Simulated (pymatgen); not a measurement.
# What a change of the lattice constants does to the lines of RuSb

RuSb, orthorhombic, space group Pnma (No. 62); a = 5.961 Å, b = 3.702 Å and c = 6.580 Å. Kinematic patterns for X-rays of 1.2398 Å, computed for this cell and for copies with all axes scaled by +0.5 % and +1.0 %.

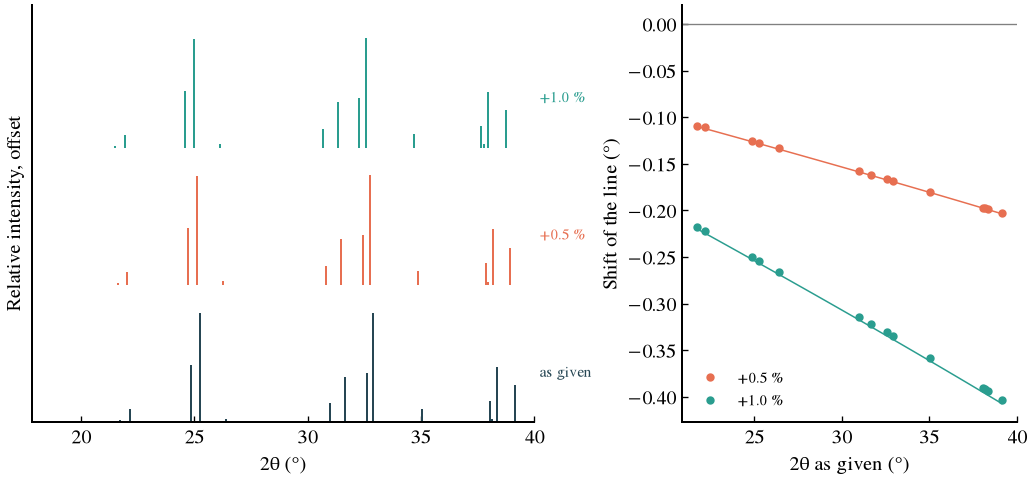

When every axis grows by 1.0 %, (002) at 21.72° moves by −0.22° and (020) at 39.13° by −0.40°. Differentiating Bragg's law gives Δ(2θ) = −2 tan θ · Δd/d (the curves on the right), so the same strain shifts lines at high angles most. That's why lattice constants are best taken from them.

Run times and hardware (pymatgen, X-ray powder pattern, SbRu): 3 runs, 1.3 to 1.4 s each, on 1 thread of Arm Neoverse V1, shared host.
